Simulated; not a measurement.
**Single-point calculation of HfB**

System: HfB (2 atoms in the cell).
Method: DFT PBEsol, scalar-relativistic, plane waves, PAW, no spin polarisation.

The structure derives from an entry of the Crystallography Open Database. It belongs to a series of runs on one base structure; here: strain +0.025 along x and y, -0.050 along z, atoms carried along. Figures and captions count atoms from 1; the log counts them from 0 in places.

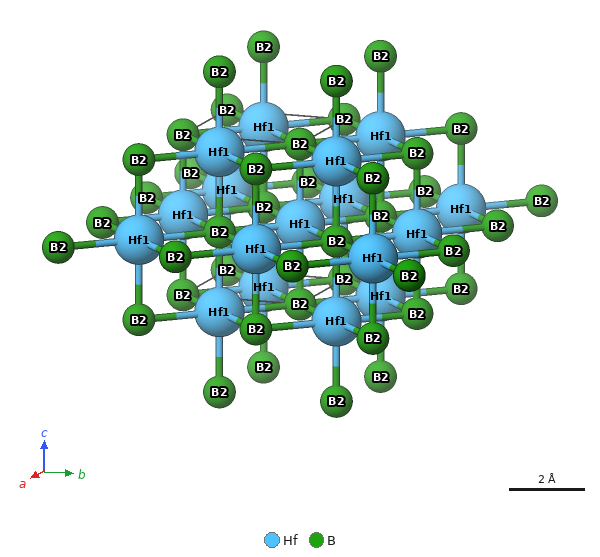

Fig. 1: The input geometry (ball-and-stick view of the cell 2 times as large as that of the calculation, set on its symmetry axes, repeated 2 × 2 × 1, seen slightly off an axis; bonded neighbours outside the cell are drawn too; atoms are numbered from 1 in the order of the input). An atom can appear more than once, as a periodic image. Near neighbours in the periodic cell (some may lie outside the picture): Hf has 6 B at 2.19 to 2.37 Å; B has 6 Hf at 2.19 to 2.37 Å.

The input
```yaml
crystal:
  lattice:
    - [0.0, 2.36775, 2.1945]
    - [2.36775, 0.0, 2.1945]
    - [2.36775, 2.36775, 0.0]
  atoms:
    - { symbol: Hf, position: [0.5, 0.5, 0.5] }
    - { symbol: B, position: [0.0, 0.0, 0.0] }
basis:
  ecutwfc: 420
kpoints:
  mp_grid: { grid: [18, 18, 18] }
hamiltonian:
  xc: pbesol
scf:
  occupations: { method: gaussian, width: 0.15 }
output:
  forces: true
  stress: true
  eigenvalues: true
  write_density: true
  write_potential: true
  elf: true
  volumetric_format: npy
```

Launched with:
```bash
dft run input.yaml --threads 1 --pin off --max-ram 2560MiB --backend cpu --events-out ev --progress --plain --runs-dir out
```

The program's output
```
Engine: dft, aarch64-unknown-linux-gnu
Pseudopotentials: kind: paw
Pseudopotential: Hf, paw, valence charge 26, recommended cutoff 420 eV (normal), Hf.paw
Pseudopotential: B, paw, valence charge 3, recommended cutoff 420 eV (normal), B.paw
Functional definition: PBEsol
  exchange = pbesol_x
  correlation = pbesol_c
Crystal: 2 atoms, lattice volume = 24.606 Å³
Basis set: ecut = 420 eV, 499 PW (Γ), exchange–correlation on 48×48×48 points (8 copies of the dense FFT grid, shifted against one another)
Bands: 19, of which v1, the nominal top of the filled ones, is band 15 counted from 1 (14 counted from 0)
Symmetry: 16 space group operations
Space group: I4/mmm (ITA 139), of the structure as read, at distance tolerance 2.9e-5 Å
k-points: 480 of 5832
Non-local potential: Hf, projectors of the file, l = 0: 3, l = 1: 2, l = 2: 2, l = 3: 3
Non-local potential: B, projectors of the file, l = 0: 2, l = 1: 2, l = 2: 1
PAW form: soft (Blöchl's): semilocal exchange-correlation on the pseudo side does not see the compensation charge
PAW frozen core: Hf, regenerated for the run's functional, and the local potential with it (the file was generated under x = pbe(κ = 0.804, μ = 0.2195149727645171), c = pbe(β = 0.06672455060314922))
PAW frozen core: B, regenerated for the run's functional, and the local potential with it (the file was generated under x = pbe(κ = 0.804, μ = 0.2195149727645171), c = pbe(β = 0.06672455060314922))
PAW one-centre angular grid: Hf, 590 points (default); XC on 64 Gauss nodes
PAW one-centre angular grid: B, 110 points (default); XC on 64 Gauss nodes
Initial density: superposition of atomic densities (neutral atoms: chi_scale 0, normalization atom), corrected by the library's trained network
Initial wavefunctions: pseudopotential atomic-orbital guess
Functional: x = pbesol(κ = 0.804, μ = 0.12345679012345678), c = pbesol(β = 0.046)
SCF iter   1: F=—  HF=-15751.222803 eV  |F-HF|=—  |Δ(HF+E_count)|=         —  Δρ=6.75e-3  dr2=1.36e-2  ethr=1.77e-3  ⟨swp⟩=4.8  Hψ=37607  notcnv=0
preconditioner: auto → Kerker (q_TF=auto, 2.804 Å⁻¹)  [metal: Δε(μ)=0.021 eV  Ē_g=18.064 eV  σ=0.150 eV  W_gap=0.08  n_scr=12 (ndim 8)  ℏωp=38.9 eV  f_vac=0.000  D(μ)=1.00/eV (n_scr^D=12)]
SCF iter   2: F=—  HF=-15751.219785 eV  |F-HF|=—  |Δ(HF+E_count)|=   3.02e-3  Δρ=3.75e-3  dr2=4.07e-3  ethr=4.68e-5  ⟨swp⟩=1.1  Hψ=13037  notcnv=0  defer=1
SCF iter   3: F=—  HF=-15751.218713 eV  |F-HF|=—  |Δ(HF+E_count)|=   1.07e-3  Δρ=5.45e-4  dr2=5.45e-5  ethr=1.40e-5  ⟨swp⟩=2.0  Hψ=10604  notcnv=0  defer=4
SCF iter   4: F=—  HF=-15751.218727 eV  |F-HF|=—  |Δ(HF+E_count)|=   1.44e-5  Δρ=4.35e-4  dr2=4.44e-5  ethr=1.88e-7  ⟨swp⟩=2.9  Hψ=17257  notcnv=0  defer=4
SCF iter   5: F=—  HF=-15751.218664 eV  |F-HF|=—  |Δ(HF+E_count)|=   6.30e-5  Δρ=7.73e-5  dr2=1.63e-6  ethr=1.53e-7  ⟨swp⟩=2.1  Hψ=16034  notcnv=0  defer=4
SCF iter   6: F=-15751.218663 eV  HF=-15751.218663 eV  |F-HF|=3.32e-8  |Δ(HF+E_count)|=   1.25e-6  Δρ=2.44e-5  dr2=7.98e-8  ethr=3.45e-10  ⟨swp⟩=8.3  Hψ=71643  notcnv=0
SCF 1 converged in 6 iterations: F = -15751.218663 eV  dr2 = 7.98e-8
  Residual-converged pass: ⟨swp⟩=1.2  Hψ=11213  notcnv=0  max |occ|·‖R‖ = 7.1e-9 eV (tolerance 1.0e-8 eV)  dr2=7.98e-8  dr2_onsite=4.63e-8  max |Δocc| = 1.2e-11
  greatest PAW one-centre occupation: 0.998 electrons in one spin orbital (limit 2), on the Hf atom at site 0 (counted from 0), in its partial waves of l = 3
SCF converged after 6 iterations
Free energy (F): -15751.218663 eV
Harris-Foulkes:  -15751.218663 eV  (|F-HF|=3.32e-8)
Internal energy: -15751.207140 eV  (E = F + TS)
E sigma→0 (E₀):  -15751.212901 eV
Entropy (-TS):   -0.011523 eV (-5.761 meV/atom)
Fermi energy:    19.592903 eV
--- Per-component energies (eV) ---
  E_band       = 118.761421
  E_kinetic    = 479.516738
  E_local      = -5020.537787  (includes V_loc(G=0)·N_el)
  E_nonlocal   = -1224.015153
  E_hartree    = 2390.190754
  E_xc         = -332.722749
  E_vxc        = -308.050254  (∫ρ·V_xc dr)
  E_paw        = -6885.214340  (= ΣΔE_a)
  E_vpaw       = 1411.477297  (= ΣTr[D̂ρ^β])
  E_aug_tail   = -0.000004  (compensation charges beyond the density's cutoff)
  E_ewald      = -5159.690401
  E_core_change = 1.265803  (= ΣΔE_core)
  E_smearing   = -0.011523  (= −TS)
  E_closure    = 0.000000  (closes the sum)
  Σ components = -15751.218663   (vs F -15751.218663, Δ=0.00e0)
--- Forces (eV/Å), atoms counted from 1 ---
  atom   1  Hf     0.00000000    -0.00000000    -0.00000000
  atom   2  B      0.00000000     0.00000000    -0.00000000
  max |Σ_I F_I| component: 1.16e-28 eV/Å
--- Stress (GPa, compression-positive) ---
       12.520086       0.000000      -0.000000
        0.000000      12.520086      -0.000000
       -0.000000      -0.000000      52.447102
  P = ⅓ Tr σ = 25.8291 GPa (258.291 kbar)
--- Band table (eV; the first three rows and the last of 480) ---
  k-point 0: bands = ["-40.2811", "-8.8307", "-8.7723", "-8.7723", "9.7204", "9.7204", "9.7242", "9.7253", "9.8118", "9.8118", "9.8237", "10.0070", "21.4069", "21.4069", "22.3189", "23.2290", "23.4515", "23.4515", "23.9412"]
  k-point 1: bands = ["-40.2797", "-8.8430", "-8.7849", "-8.7761", "9.7196", "9.7223", "9.7255", "9.7262", "9.8100", "9.8110", "9.8223", "10.0991", "21.2077", "21.3424", "22.1254", "22.5227", "22.9266", "23.8822", "24.4061"]
  k-point 2: bands = ["-40.2757", "-8.8971", "-8.8019", "-8.7868", "9.7169", "9.7278", "9.7297", "9.7311", "9.8051", "9.8077", "9.8196", "10.3674", "20.6028", "20.9120", "21.5468", "22.3217", "22.6713", "24.1700", "25.5828"]
  k-point 479: bands = ["-40.2092", "-9.5084", "-9.0974", "-9.0974", "9.7473", "9.7473", "9.7480", "9.7745", "9.7961", "9.7962", "9.7962", "12.9432", "18.3034", "19.3831", "21.6192", "21.6192", "25.8765", "27.3050", "27.3050"]
```

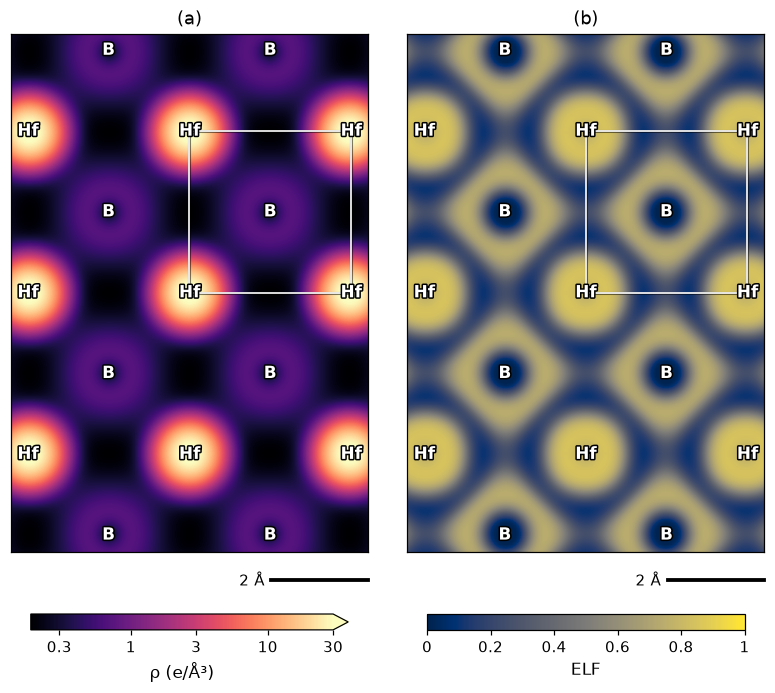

Fig. 2: (a) valence charge density (pseudo); (b) ELF on the (001) plane of the conventional cell. The section cuts through Hf and B sites. Hf–B (2.37 Å): ρ at the midpoint is about 0.45 e/Å³; the ELF is about 0.25 at the midpoint; no shared pair; the contact is polar. Away from the nuclei the density in this plane falls to 0.19 e/Å³ at its lowest. The strong features right at Hf lie inside the PAW spheres (semicore, d or f shells) and say nothing about bonding. Core electrons are frozen (PAW), so the fields are smoothed inside the atomic spheres.

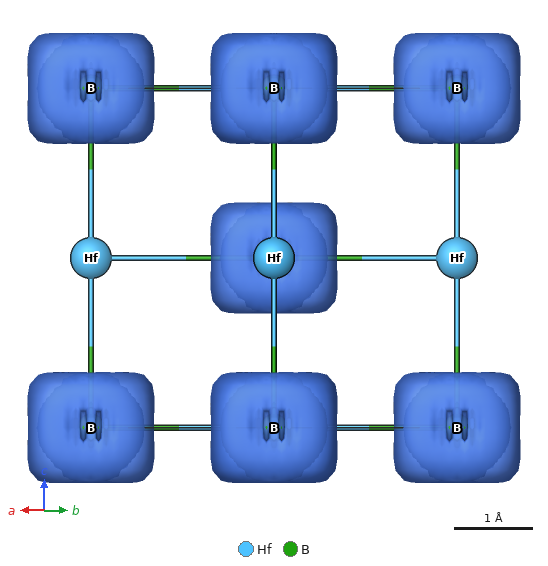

Fig. 3: Isosurface of the electron localisation function at 0.7 (blue), seen along [110]. Only the valence region is drawn (cores and ρ < 0.01 e/Å³ removed). Sticks mark near contacts. The outline is the cell set on symmetry axes. Values along the shortest contacts: Hf–B (2.19 Å): the ELF peaks at about 0.70 in the valence shell of B, 0.7 Å from its nucleus, and drops to about 0.30 between the two atoms; a polar contact without a shared pair, in a metal. Hf–B (2.37 Å): the ELF is about 0.25 at the midpoint; a polar contact without a shared pair, in a metal.

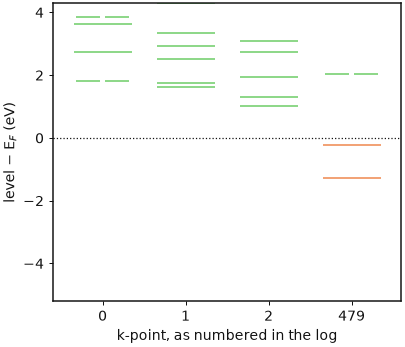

Fig. 4: Kohn–Sham levels near the Fermi level (dotted) at the few k-points that the log prints; levels within 0.02 eV of each other stand side by side. The system is metallic on the full mesh.

Summary

| quantity | value |
| --- | --- |
| outcome | converged |
| space group (tolerance 0.01 Å) | I4/mmm (139) |
| electrons treated | 29 |
| free energy | −15751.2187 eV |
| Fermi energy | 19.593 eV |
| gap on the k-point mesh | none (metallic) |
| pressure | 25.83 GPa |
| largest force (length of the vector) | under 0.001 eV/Å |
| hardware | 1 thread of Arm Neoverse V2, 24 GiB of memory available, shared host |
| wall time | 15 s |
| peak memory | 0.45 GiB |

Spin–orbit coupling is left out, which matters for Hf.
